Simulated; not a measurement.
**Run report: C$_{4}$B (charge +4), single-point calculation**

- system: C$_{4}$B, charge +4, multiplicity 2
- method: UHF, rpa/def2-TZVP

Some settings of this run were made unusual or wrong on purpose. The geometry comes from this level: r2SCAN-D4/def2-SVP.

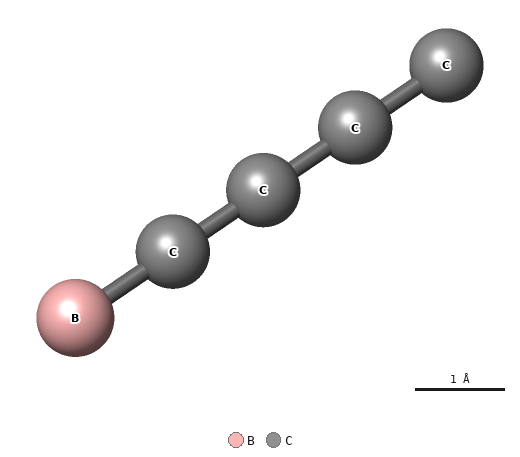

The structure (ball-and-stick view, seen at an oblique angle). Bond lengths as drawn: B–C 1.38 Å and C–C 1.28 to 1.30 Å.

### The input
```yaml
crystal:
  periodic: [false, false, false]
  atoms:
    - {symbol: B, position_ang: [-0.931223, -2.478167, 0.148581]}
    - {symbol: C, position_ang: [0.914001, 2.432865, -0.146035]}
    - {symbol: C, position_ang: [-0.446516, -1.188607, 0.071334]}
    - {symbol: C, position_ang: [0.460438, 1.225365, -0.073466]}
    - {symbol: C, position_ang: [0.003290, 0.008554, -0.000413]}
basis:
  gaussian: {orbitals: def2-TZVP}
total_charge: 4
magnetization: {spin_polarized: true, initial_magnetization: 1}
hamiltonian: {xc: {name: HF}}
correlation: {method: rpa}
scf: {omitted_lower_state_checks: [starts]}
```

Run on 4 threads of Intel Xeon @ 2.50GHz, 15 GiB of memory available, shared host.

Run as:
```bash
dft run in.yaml --threads 4 --pin off --events-out ev --progress --plain --max-ram 3916MiB
```

### Output
```
Functional definition: HF
  name "HF"
  cite "Fock, Z. Phys. 61, 126 (1930) doi:10.1007/BF01340294"
  parent pbe
  exchange = exact_x
  correlation = 0
these checks for a lower state are left out or cut short: starts
984 factors; integrals over basis functions are off by at most 1.0e-3 eV
mean field evaluation 1: about -4680.9158 eV, gradient 6.5e1 eV
mean field evaluation 2: about -4680.9304 eV, gradient 6.5e1 eV
mean field evaluation 4: about -4697.4406 eV, gradient 3.2e1 eV
mean field evaluation 8: about -4707.2429 eV, gradient 1.8e0 eV
mean field evaluation 16: about -4707.6758 eV, gradient 5.9e-1 eV
mean field evaluation 32: about -4711.8947 eV, gradient 2.2e-6 eV
mean field evaluation 64: about -4711.8947 eV, gradient 1.3e-4 eV
mean field evaluation 96: about -4711.8947 eV, gradient 5.3e-7 eV
mean field evaluation 128: about -4711.8947 eV, gradient 2.0e-9 eV
mean field evaluation 160: about -4711.8947 eV, gradient 2.0e-9 eV
mean field -4711.89467716 eV, -173.1589355489 hartree, gradient 2.0e-9 eV, S^2 2.414836; 0 other end points of the search recorded, 0 dependent functions left out
5 core orbitals not correlated: weight in the atoms' cores, before any rotation towards them, 1.000 or more for the frozen orbitals, at most 0.000 for the correlated occupied ones
reference -4711.89467716 eV, -173.1589355489 hartree; 8, 7 occupied and 142, 143 virtual orbitals, 984 factors
Total energy: -4725.87290391 eV, -173.6726259071 hartree
Checks for a lower state left out: starts
```

### What the run reported

- outcome: converged
- total energy: −4725.8729 eV
- mean-field energy: −4711.8947 eV
- ⟨S²⟩: 2.415
- SCF solution under orbital rotations: stable
- wall time: 26 s (CPU time 97 s)
- peak memory: 0.32 GiB

The input was spoiled on purpose: charge. The run converged all the same; its numbers are those of the faulty input and shouldn't be used. ⟨S²⟩ is 2.41 against 0.75 for a pure state: the solution is spin-contaminated.
